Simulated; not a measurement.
## Run report: C₂H₃FN (charge −1), single-point calculation

C₂H₃FN, charge −1, SMILES [F-].CC#N, computed with RKS PBE-D4/def2-SVP.

The geometry is a complex of two molecules. The geometry comes from this level: PBE0-D4/def2-TZVPD.

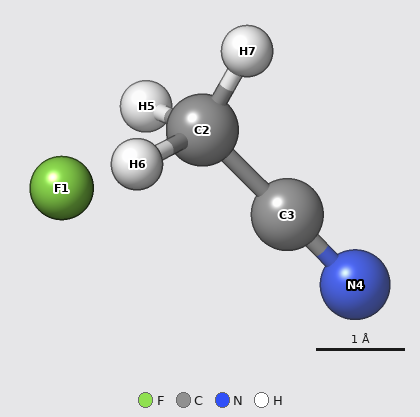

Figure 1. The input geometry (ball-and-stick view, seen at a tilt; atoms are numbered from 1 in the order of the input).

## Input
```yaml
crystal:
  periodic: [false, false, false]
  atoms:
    - {symbol: F, position_ang: [-0.186396, -0.033949, -2.386057]}
    - {symbol: C, position_ang: [-0.297110, -0.224491, 0.168024]}
    - {symbol: C, position_ang: [0.693301, 0.466974, 0.933526]}
    - {symbol: N, position_ang: [1.507325, 1.036754, 1.528617]}
    - {symbol: H, position_ang: [-1.292169, 0.138315, 0.441987]}
    - {symbol: H, position_ang: [-0.181942, -0.087302, -1.066536]}
    - {symbol: H, position_ang: [-0.243007, -1.296302, 0.380440]}
basis:
  gaussian: {orbitals: def2-SVP}
total_charge: -1
hamiltonian: {xc: pbe, dispersion: d4}
```

Machine: 4 threads of Arm Neoverse V1, 23 GiB of memory available, shared host.

Launched with:
```bash
dft run in.yaml --threads 4 --pin off --events-out ev --progress --plain --max-ram 9574MiB
```

## Output
```
Functional definition: PBE
  name "PBE"
  cite "Perdew, Burke & Ernzerhof, Phys. Rev. Lett. 77, 3865 (1996) doi:10.1103/PhysRevLett.77.3865"
  parent pbe
  parameter kappa = 0.804
  parameter beta = 0.06672455060314922
  exchange = pbe_x(kappa = kappa, mu = beta*pi^2/3)
  correlation = pbe_c(beta = beta)
810 factors; their error is unknown
mean field evaluation 1: about -6314.1058 eV, gradient 3.9e1 eV
mean field evaluation 2: about -6306.9808 eV, gradient 6.8e1 eV
mean field evaluation 4: about -6317.4771 eV, gradient 3.4e0 eV
mean field evaluation 8: about -6317.4643 eV, gradient 1.5e-1 eV
mean field evaluation 16: about -6317.4643 eV, gradient 2.8e-5 eV
mean field -6317.46432885 eV, -232.1625319542 hartree, gradient 2.8e-5 eV, S^2 0.000000; 0 other end points of the search recorded, 0 dependent functions left out
reference -6317.46434920 eV, -232.1625327020 hartree; 16, 16 occupied and 55, 55 virtual orbitals, 810 factors
Total energy: -6317.55996536 eV, -232.1660465312 hartree
```

## Results in brief

```json
{"quantity": "outcome", "value": "converged"}
{"quantity": "total energy", "value": "−6317.5600 eV"}
{"quantity": "mean-field energy", "value": "−6317.4643 eV"}
{"quantity": "dispersion energy", "value": "−0.0956 eV"}
{"quantity": "SCF solution under orbital rotations", "value": "stable"}
{"quantity": "peak memory", "value": "0.41 GiB"}
```

The PBE-D4/def2-SVP run behind this (7 atoms in its input) took 0.4 s (wall time) on 4 threads of Arm Neoverse V1. The machine was shared with other jobs. The program was a development build.
